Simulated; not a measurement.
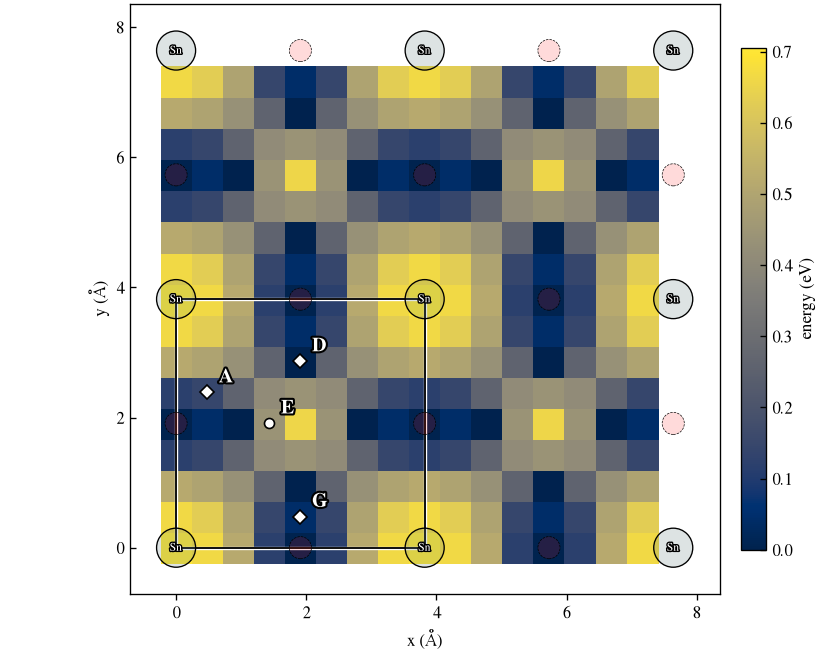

C on a two-dimensional sheet of SnO (4 atoms of substrate and one adsorbate in a 1 × 1 cell). C is moved over the surface cell; relaxed at each place: the height of the adsorbate's atoms and the top layer of the substrate; the origin of the map has the adsorbate above Sn4. Places are given modulo a cell vector. The map is drawn in real space over the plane of the surface. Grid: 8 × 8 points; 15 points were computed and 49 follow by symmetry. Energies are in eV, from the lowest grid point. Energies and slopes of some neighbouring points disagree (a jump in structure or state, or too coarse a mesh). The relaxed height changes by up to 0.9 Å between neighbouring points. The magnetic moment jumps between some neighbouring points. With one adsorbate in each 1 × 1 cell, its nearest image is 3.8 Å away, so neighbouring adsorbates interact. Method: DFT PBE+D3(BJ), scalar-relativistic, plane waves, PAW. Settings: cutoff 420 eV, k-mesh 7×7×1, gaussian smearing 0.05 eV, spin-polarised.

The picture shows one coloured cell a grid point, labelled circles for the atoms of the top layer and small ones for the second layer, the outline of one cell of the 2 × 2 shown, lettered points.

> Is D the lowest point of the computed grid?

Yes. D, at (4/8, 6/8) of the cell vectors [nearest 1 O at 1.86 Å], has the lowest energy of the grid.

> Rank the lettered points by energy, lowest first.

D (0.00 eV), G (0.043 eV), A (0.15 eV), E (0.44 eV).

PAW datasets: the set soft_1.

Timing: the run behind this (5 atoms in its input) took 51 min of wall time on one thread of Arm Neoverse V1. The command was `dft run input.yaml --threads 1 --pin off --max-ram 3072MiB --backend cpu --events-out ev --progress --plain --runs-dir out`. The host was shared, so the time is rough. The program was a development build.
